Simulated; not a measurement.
# ZnSe: band gap by functional

Stilleite (ZnSe) in the cubic space group F4̄3m, with a = 5.668 Å. Every run used the same cell, in the unnamed code. The run uses the measured cell.

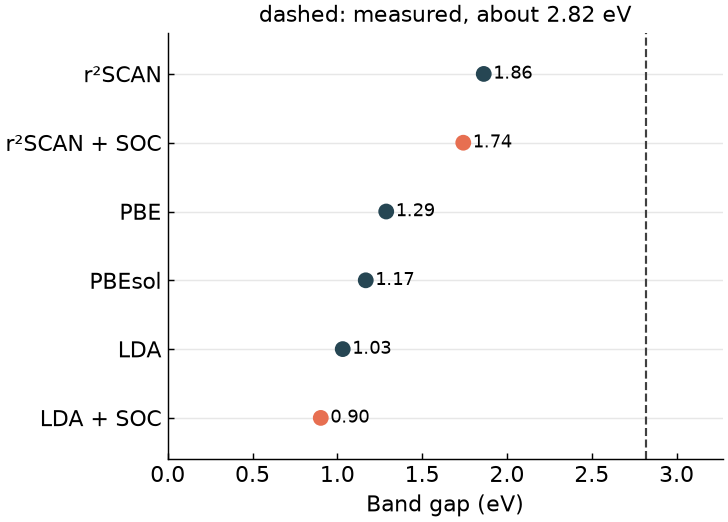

LDA + SOC gives the smallest gap, 0.90 eV, and r²SCAN the largest, 1.86 eV. Spin–orbit coupling (SOC) lowers the gap of LDA by 0.13 eV. Beside the measured gap of about 2.82 eV, LDA + SOC lies 68 % too low and r²SCAN 34 % too low. All place the band edges at Γ, so the gap is direct.

Values given without a source come from calculations.

Measured cost of this study's runs, whether or not they are used above (ZnSe, 2 atoms), all on 4 threads of Arm Neoverse V2, shared host:

| program | run | level | k-mesh | cutoff | dense mesh | runs | wall time |
| --- | --- | --- | --- | --- | --- | --- | --- |
| unnamed code | SCF | LDA | 6×6×6 to 8×8×8 | 420 eV to 1170.1 eV | – | 4 | 0.44 to 2.4 s each |
| unnamed code | SCF, dense-mesh levels and bands, from a saved state | LDA | 8×8×8 | 420 eV to 1170.1 eV | 18×18×18 to 20×20×20 | 3 | 3.4 to 15 s each |
| unnamed code | SCF and states at listed k-points, from a saved state | LDA | 8×8×8 | 420 eV to 1170.1 eV | – | 3 | 2 to 8.4 s each |
| BoltzTraP2 | BoltzTraP2 interpolation and integration | LDA | – | – | 18×18×18 to 20×20×20 | 3 | 4.5 to 5 s each |
| unnamed code | SCF and states at listed k-points | LDA | 6×6×6 to 8×8×8 | 420 eV | – | 8 | 0.67 to 1.5 s each |
| unnamed code | relaxation of atoms and states at listed k-points | LDA | 6×6×6 to 8×8×8 | 420 eV | – | 4 | 2.8 to 5.2 s each |
| unnamed code | DFPT phonons | LDA | 8×8×8 | 420 eV | – | 1 | 18 s |
| unnamed code | SCF | LDA, spin-orbit | 8×8×8 | 420 eV | – | 1 | 3.7 s |
| unnamed code | SCF, dense-mesh levels and bands, from a saved state | LDA, spin-orbit | 8×8×8 | 420 eV | 14×14×14 | 1 | 13 s |
| unnamed code | SCF and states at listed k-points, from a saved state | LDA, spin-orbit | 8×8×8 | 420 eV | – | 1 | 10 s |
| BoltzTraP2 | BoltzTraP2 interpolation and integration | LDA, spin-orbit | – | – | 14×14×14 | 1 | 4.1 s |
| unnamed code | SCF and states at listed k-points | LDA, spin-orbit | 6×6×6 | 420 eV | – | 4 | 2.3 to 4 s each |
| unnamed code | relaxation of atoms and states at listed k-points | LDA, spin-orbit | 6×6×6 | 420 eV | – | 2 | 11 s each |
| unnamed code | cell relaxation | LDA | 8×8×8 | 420 eV | – | 1 | 3 s |
